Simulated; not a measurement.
**B₃ (sextet): one geometry, many settings**

Aim: run B₃ (sextet) at one geometry under a spread of methods and options, and see what each costs and gives.

Method: the settings change from run to run; program: unnamed code, Gaussian basis.

19 further runs of the same task are left out: 9 that didn't finish, 10 set aside as unsound or not needed. Runs told in other sessions of the task aren't counted.

## Step 1: The system

The geometry is a PBE0/def2-TZVP stationary point (not a proven minimum) of the parent state, kept for this charge and spin.

3 atoms, charge 0, spin multiplicity 6.

Atoms are counted from 1 here; the program's logs count them from 0.

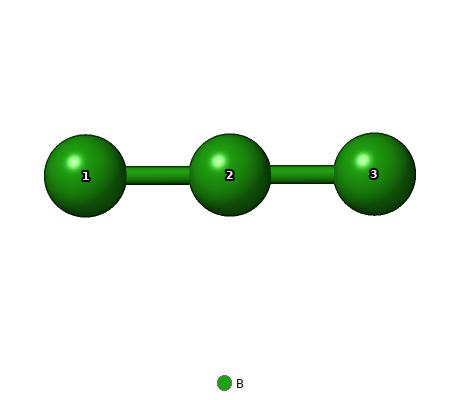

The structure; boron green; atoms are numbered from 1 in the order of the file.

## Step 2: HF (UHF)/6-31G*

in.yaml reads:

```yaml
crystal:
  periodic: [false, false, false]
  atoms:
    - {symbol: B, position_ang: [0.000000, 0.000000, 1.521500]}
    - {symbol: B, position_ang: [0.000000, 0.000000, 0.000000]}
    - {symbol: B, position_ang: [0.000000, 0.000000, -1.521500]}
basis:
  gaussian: {orbitals: "6-31G*"}
magnetization: {spin_polarized: true, initial_magnetization: 5}
hamiltonian: {xc: hf, pseudopotentials: {relativity: none}}
output: {forces: true, orbitals: {seedname: orbitals}}
```

Run with:

```sh
$ dft run in.yaml --threads 1 --pin off --events-out ev --progress --plain --max-ram 2393MiB
```

The log of the run:

```text
Functional definition: HF
  name "HF"
  cite "Fock, Z. Phys. 61, 126 (1930) doi:10.1007/BF01340294"
  parent pbe
  exchange = exact_x
  correlation = 0
421 factors; integrals over basis functions are off by at most 1.0e-3 eV
mean field evaluation 1: about -2005.5650 eV, gradient 1.1e1 eV
mean field evaluation 2: about -2005.5771 eV, gradient 1.1e1 eV
mean field evaluation 4: about -2007.3491 eV, gradient 1.7e0 eV
mean field evaluation 8: about -2007.4316 eV, gradient 1.7e-3 eV
mean field evaluation 16: about -2007.4117 eV, gradient 8.3e-1 eV
mean field -2007.43157409 eV, -73.7717496617 hartree, gradient 2.3e-5 eV, S^2 8.753770; 0 other end points of the search recorded, 0 dependent functions left out
the calculation of the forces begins
reference -2007.43157409 eV, -73.7717496617 hartree; 10, 5 occupied and 35, 40 virtual orbitals, 421 factors
Total energy: -2007.43157409 eV, -73.7717496617 hartree
Atom 0 at     0.000000     0.000000     1.521500 Å, force     0.000000    -0.000000     1.985145 eV/Å
Atom 1 at     0.000000     0.000000     0.000000 Å, force    -0.000000     0.000000     0.000000 eV/Å
Atom 2 at     0.000000     0.000000    -1.521500 Å, force     0.000000    -0.000000    -1.985145 eV/Å
Dipole moment:     0.000000     0.000000     0.000000 e Å
```

Wall time 0.36 s (1 thread of Arm Neoverse V1, shared host).

From the report: ⟨S²⟩ of the determinant 8.754 (pure sextet: 8.75).

## Step 3: MP2 on UHF/STO-3G

in.yaml reads:

```yaml
crystal:
  periodic: [false, false, false]
  atoms:
    - {symbol: B, position_ang: [0.000000, 0.000000, 1.521500]}
    - {symbol: B, position_ang: [0.000000, 0.000000, 0.000000]}
    - {symbol: B, position_ang: [0.000000, 0.000000, -1.521500]}
basis:
  gaussian: {orbitals: STO-3G}
magnetization: {spin_polarized: true, initial_magnetization: 5}
correlation: {method: mp2, electrons: valence}
scf: {lower_state_search: off}
output: {forces: true}
```

Launched as before.

The log of the run (excerpt; [...] marks lines left out):

```text
Functional definition: HF
  name "HF"
  cite "Fock, Z. Phys. 61, 126 (1930) doi:10.1007/BF01340294"
  parent pbe
[...]
194 factors; integrals over basis functions are off by at most 9.4e-5 eV
[...]
mean field -1979.75864344 eV, -72.7547882179 hartree, gradient 1.5e-6 eV, S^2 8.751378; 0 other end points of the search recorded, 0 dependent functions left out
3 core orbitals not correlated: weight in the atoms' cores, before any rotation towards them, 1.000 or more for the frozen orbitals, at most 0.000 for the correlated occupied ones
reference -1979.75864344 eV, -72.7547882179 hartree; 7, 2 occupied and 5, 10 virtual orbitals, 194 factors
second order -1.43527334 eV of doubles, -0.00000000 eV of singles
[...]
Total energy: -1981.19391678 eV, -72.8075335402 hartree
Atom 0 at     0.000000     0.000000     1.521500 Å, force     0.000000     0.000000     0.892463 eV/Å
Atom 1 at     0.000000     0.000000     0.000000 Å, force    -0.000000    -0.000000    -0.000000 eV/Å
Atom 2 at     0.000000     0.000000    -1.521500 Å, force     0.000000     0.000000    -0.892463 eV/Å
Dipole moment:    -0.000000    -0.000000    -0.000000 e Å
Checks for a lower state left out: starts, cluster_reference, orbital_swaps, neighbouring_geometries, increment
```

Run time: 0.12 s. Hardware: 1 thread of Arm Neoverse V1, shared host.

From the report: ⟨S²⟩ of the determinant 8.751 (pure sextet: 8.75).

## Step 4: NEVPT2(5,6)/cc-pVDZ

in.yaml reads:

```yaml
crystal:
  periodic: [false, false, false]
  atoms:
    - {symbol: B, position_ang: [0.000000, 0.000000, 1.521500]}
    - {symbol: B, position_ang: [0.000000, 0.000000, 0.000000]}
    - {symbol: B, position_ang: [0.000000, 0.000000, -1.521500]}
basis:
  gaussian: {orbitals: cc-pVDZ}
magnetization: {spin_polarized: false, initial_magnetization: 5}
correlation: {method: sc_nevpt2, electrons: valence, active_space: {window: {electrons: 5, orbitals: 6}}}
```

The command is unchanged.

The log of the run:

```text
Functional definition: HF
  name "HF"
  cite "Fock, Z. Phys. 61, 126 (1930) doi:10.1007/BF01340294"
  parent pbe
  exchange = exact_x
  correlation = 0
399 factors; integrals over basis functions are off by at most 1.2e-3 eV
mean field evaluation 1: about -2005.6677 eV, gradient 1.1e1 eV
mean field evaluation 2: about -2005.6714 eV, gradient 1.1e1 eV
mean field evaluation 4: about -2007.5586 eV, gradient 1.5e0 eV
mean field evaluation 8: about -2007.6056 eV, gradient 1.2e-3 eV
mean field evaluation 16: about -2007.6056 eV, gradient 1.7e-5 eV
mean field -2007.60555140 eV, -73.7781432101 hartree, gradient 2.4e-6 eV, S^2 8.750000; 2 other end points of the search recorded, 0 dependent functions left out
reference -2007.60555140 eV, -73.7781432101 hartree; 10, 5 occupied and 32, 37 virtual orbitals, 399 factors
state -2007.60555140 eV, -73.7781432101 hartree
state -2007.60555140 eV, -73.7781432101 hartree; corrected -2010.87023466 eV, -73.8981181068 hartree
WARN: 1 active orbitals are nearly empty or full. The corrections depend on them more than the energy does, and are more stable in an active space without them
Total energy: -2010.87023466 eV, -73.8981181068 hartree
```

It took 0.66 s on 1 thread of Arm Neoverse V1, shared host.

From the report: 1 determinant; active occupations 1.00, 1.00, 1.00, 1.00, 1.00, 0.00. The report marks this result as in doubt.

## Step 5: CCSDT on ROHF/cc-pVDZ

Changes to in.yaml since step 4:

```diff
@@ -9,2 +9,4 @@
 magnetization: {spin_polarized: false, initial_magnetization: 5}
-correlation: {method: sc_nevpt2, electrons: valence, active_space: {window: {electrons: 5, orbitals: 6}}}
+correlation: {method: ccsdt, electrons: outside_noble_gas, diis_vectors: 2}
+scf: {lower_state_search: full}
+output: {forces: true}
```

The command is unchanged.

The log of the run (excerpt; [...] marks lines left out):

```text
Functional definition: HF
  name "HF"
  cite "Fock, Z. Phys. 61, 126 (1930) doi:10.1007/BF01340294"
  parent pbe
[...]
732 factors; integrals over basis functions are off by at most 1.7e-7 eV
[...]
mean field -2007.60556361 eV, -73.7781436589 hartree, gradient 2.4e-6 eV, S^2 8.750000; 7 other end points of the search recorded, 0 dependent functions left out
[...]
3 core orbitals not correlated: weight in the atoms' cores, before any rotation towards them, 1.000 or more for the frozen orbitals, at most 0.000 for the correlated occupied ones
reference -2007.60556361 eV, -73.7781436589 hartree; 7, 2 occupied and 32, 37 virtual orbitals, 732 factors
second order -3.26958406 eV of doubles, -0.03449227 eV of singles
cycle   1  -3.88403612 eV  change   -5.8e-1 eV  update   7.6e-2
[...]
cycle  23  -4.37146832 eV  change   -4.1e-7 eV  update   4.2e-7
[...]
Total energy: -2011.97703194 eV, -73.9387921567 hartree
Atom 0 at     0.000000     0.000000     1.521500 Å, force     0.000000    -0.000000     3.017459 eV/Å
Atom 1 at     0.000000     0.000000     0.000000 Å, force     0.000000     0.000000    -0.000000 eV/Å
Atom 2 at     0.000000     0.000000    -1.521500 Å, force    -0.000000    -0.000000    -3.017459 eV/Å
Dipole moment:    -0.000000    -0.000000     0.000000 e Å
```

It took 72 s on 1 thread of Arm Neoverse V1, shared host; peak memory 0.71 GiB.

From the report: correlation -4.3715 eV; T1 0.030; largest double amplitude 0.10.

## Step 6: All runs side by side

Where basis and cores are those of an earlier UCCSDT(Q)/cc-pVDZ run (-2011.9873 eV), and the records show the same count of frozen orbitals and kind of state, the miss against it is given; a blank cell means that this couldn't be shown. † marks a result that the program doubts.

```
                level         correlated  functions  energy (eV)  from UCCSDT(Q) (meV)    time
      HF (UHF)/6-31G*                            45   -2007.4316                        0.36 s
    MP2 on UHF/STO-3G            valence         15   -1981.1939                        0.12 s
NEVPT2(5,6)/cc-pVDZ †            valence         42   -2010.8702                        0.66 s
CCSDT on ROHF/cc-pVDZ  outside noble gas         42   -2011.9770                  10.3    72 s
```

## Step 7: Outcome

| quantity | value |
| --- | --- |
| runs | 4 |
| quickest | MP2 on UHF/STO-3G, 0.12 s |
| slowest | CCSDT on ROHF/cc-pVDZ, 72 s |

Total energies in different bases, with other cores or another treatment of relativity can't be set against each other. CCSDT on ROHF/cc-pVDZ took 596 times as long as MP2 on UHF/STO-3G; the jobs differ in more than the method.
